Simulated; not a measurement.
# MoH₄+ (sextet): correlated methods under varied settings

Aim: run MoH₄+ (sextet) at one geometry under a spread of methods and options, and see what each costs and gives.

Program: an electronic-structure code, Gaussian basis. Level of theory: the settings change from run to run. These are calculated values, not measurements.

25 further runs of the same task are left out: 14 that didn't finish, 11 set aside as unsound or not needed.

## 1. The system

The geometry is a PBE0/def2-TZVP stationary point (not a proven minimum) of the parent state, kept for this charge and spin. No spin-orbit coupling is included. Elements past krypton take def2 core potentials.

5 atoms, charge 1, spin multiplicity 6.

Atoms are counted from 1 here; the program's logs count them from 0.

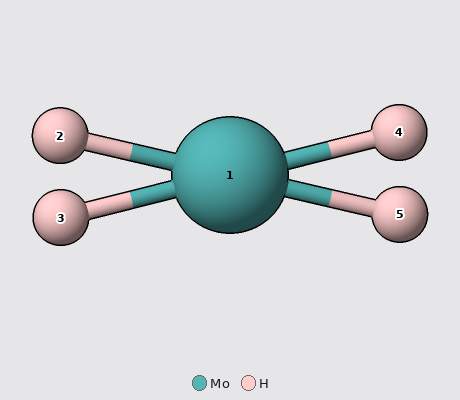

The structure; molybdenum teal, hydrogen pink; atoms are numbered from 1 in the order of the file.

As a file:

```xyz
5
charge 1, multiplicity 6
Mo    0.0000    0.0000    0.0000
H     0.0000    0.4311    1.7957
H     0.0000   -0.4311    1.7957
H     0.0000    0.4311   -1.7957
H     0.0000   -0.4311   -1.7957
```

## 2. HF/def2-SVP

The input, in.yaml:

```yaml
crystal:
  periodic: [false, false, false]
  atoms:
    - {symbol: Mo, position_ang: [0.000000, 0.000000, 0.000000]}
    - {symbol: H, position_ang: [0.000000, 0.431079, 1.795720]}
    - {symbol: H, position_ang: [0.000000, -0.431079, 1.795720]}
    - {symbol: H, position_ang: [0.000000, 0.431079, -1.795720]}
    - {symbol: H, position_ang: [0.000000, -0.431079, -1.795720]}
basis:
  gaussian: {orbitals: def2-SVP}
total_charge: 1
magnetization: {spin_polarized: false, initial_magnetization: 5}
hamiltonian: {xc: hf}
output: {orbitals: {seedname: orbitals}}
```

Command:

```sh
$ dft run in.yaml --threads 1 --pin off --events-out ev --progress --plain --max-ram 2393MiB
```

What it wrote:

```text
Functional definition: HF
  name "HF"
  cite "Fock, Z. Phys. 61, 126 (1930) doi:10.1007/BF01340294"
  parent pbe
  exchange = exact_x
  correlation = 0
535 factors; integrals over basis functions are off by at most 1.3e-3 eV
mean field evaluation 1: about -1890.9010 eV, gradient 1.9e1 eV
mean field evaluation 2: about -1890.9747 eV, gradient 1.9e1 eV
mean field evaluation 4: about -1892.1992 eV, gradient 3.8e0 eV
mean field evaluation 8: about -1892.2519 eV, gradient 6.4e-4 eV
mean field -1892.25190282 eV, -69.5389748141 hartree, gradient 1.8e-5 eV, S^2 8.750000; 0 other end points of the search recorded, 0 dependent functions left out
reference -1892.25190282 eV, -69.5389748141 hartree; 11, 6 occupied and 40, 45 virtual orbitals, 535 factors
Total energy: -1892.25190282 eV, -69.5389748141 hartree
```

It took 1.4 s on 1 thread of Intel Xeon at 2.50GHz, shared host.

## 3. MP2 on ROHF/def2-SVP

in.yaml, as its differences from that of step 2:

```diff
@@ -12,3 +12,4 @@
 magnetization: {spin_polarized: false, initial_magnetization: 5}
-hamiltonian: {xc: hf}
-output: {orbitals: {seedname: orbitals}}
+correlation: {method: mp2, electrons: all}
+scf: {lower_state_search: full}
+output: {forces: true}
```

The command is unchanged.

What it wrote, cut to the lines that bear on the results:

```text
Functional definition: HF
  name "HF"
  cite "Fock, Z. Phys. 61, 126 (1930) doi:10.1007/BF01340294"
  parent pbe
[...]
535 factors; integrals over basis functions are off by at most 1.3e-3 eV
[...]
mean field -1892.25190282 eV, -69.5389748141 hartree, gradient 9.9e-6 eV, S^2 8.750000; 8 other end points of the search recorded, 0 dependent functions left out
reference -1892.25190282 eV, -69.5389748141 hartree; 11, 6 occupied and 40, 45 virtual orbitals, 535 factors
second order -7.32724660 eV of doubles, -0.07546436 eV of singles
[...]
Total energy: -1899.65461377 eV, -69.8110194241 hartree
Atom 0 at     0.000000     0.000000     0.000000 Å, force    -0.000000    -0.000000    -0.000000 eV/Å
Atom 1 at     0.000000     0.431079     1.795720 Å, force     0.000000    -1.864473     1.084556 eV/Å
Atom 2 at     0.000000    -0.431079     1.795720 Å, force     0.000000     1.864473     1.084556 eV/Å
Atom 3 at     0.000000     0.431079    -1.795720 Å, force     0.000000    -1.864473    -1.084556 eV/Å
Atom 4 at     0.000000    -0.431079    -1.795720 Å, force    -0.000000     1.864473    -1.084556 eV/Å
Dipole moment:    -0.000000    -0.000000    -0.000000 e Å
```

It took 5.5 s on 1 thread of Intel Xeon at 2.50GHz, shared host.

## 4. BCCD(T) on ROHF/def2-SVP

in.yaml, as its differences from that of step 3:

```diff
@@ -12,4 +12,4 @@
 magnetization: {spin_polarized: false, initial_magnetization: 5}
-correlation: {method: mp2, electrons: all}
-scf: {lower_state_search: full}
+correlation: {method: bccd_t, electrons: outside_noble_gas}
+scf: {omitted_lower_state_checks: [cluster_reference]}
 output: {forces: true}
```

The command is unchanged.

What it wrote, cut to the lines that bear on the results:

```text
Functional definition: HF
  name "HF"
  cite "Fock, Z. Phys. 61, 126 (1930) doi:10.1007/BF01340294"
  parent pbe
[...]
535 factors; integrals over basis functions are off by at most 1.3e-3 eV
[...]
mean field -1892.25190282 eV, -69.5389748141 hartree, gradient 9.9e-6 eV, S^2 8.750000; 0 other end points of the search recorded, 0 dependent functions left out
4 core orbitals not correlated: weight in the atoms' cores, before any rotation towards them, 0.998 or more for the frozen orbitals, at most 0.002 for the correlated occupied ones
reference -1892.25190282 eV, -69.5389748141 hartree; 7, 2 occupied and 40, 45 virtual orbitals, 535 factors
second order -3.19450298 eV of doubles, -0.03435915 eV of singles
cycle   1  -3.72574111 eV  change   -5.0e-1 eV  update   4.9e-2
[...]
cycle  10  -3.88776418 eV  change   -1.0e-7 eV  update   1.6e-6
perturbative correction -0.05363185 eV, -0.0019709340 hartree
[...]
Total energy: -1896.19329884 eV, -69.6838184465 hartree
Atom 0 at     0.000000     0.000000     0.000000 Å, force     0.000000    -0.000000    -0.000000 eV/Å
Atom 1 at     0.000000     0.431079     1.795720 Å, force    -0.000000    -1.710680     1.262011 eV/Å
Atom 2 at     0.000000    -0.431079     1.795720 Å, force     0.000000     1.710680     1.262011 eV/Å
Atom 3 at     0.000000     0.431079    -1.795720 Å, force     0.000000    -1.710680    -1.262011 eV/Å
Atom 4 at     0.000000    -0.431079    -1.795720 Å, force    -0.000000     1.710680    -1.262011 eV/Å
Dipole moment:     0.000000    -0.000000    -0.000000 e Å
Checks for a lower state left out: cluster_reference
```

Run time: 13 s. Hardware: 1 thread of Intel Xeon at 2.50GHz, shared host; peak memory 0.27 GiB.

From the report: correlation -3.9414 eV; largest double amplitude 0.04.

## 5. The runs in one table

```
                   level         correlated  functions  energy (eV)   time
             HF/def2-SVP                            51   -1892.2519  1.4 s
    MP2 on ROHF/def2-SVP                all         51   -1899.6546  5.5 s
BCCD(T) on ROHF/def2-SVP  outside noble gas         51   -1896.1933   13 s
```

## 6. Results

| quantity | value |
| --- | --- |
| runs | 3 |
| quickest | HF/def2-SVP, 1.4 s |
| slowest | BCCD(T) on ROHF/def2-SVP, 13 s |

**Reading.** Total energies in different bases, with other cores or another treatment of relativity can't be set against each other. BCCD(T) on ROHF/def2-SVP took 9 times as long as HF/def2-SVP; the jobs differ in more than the method.
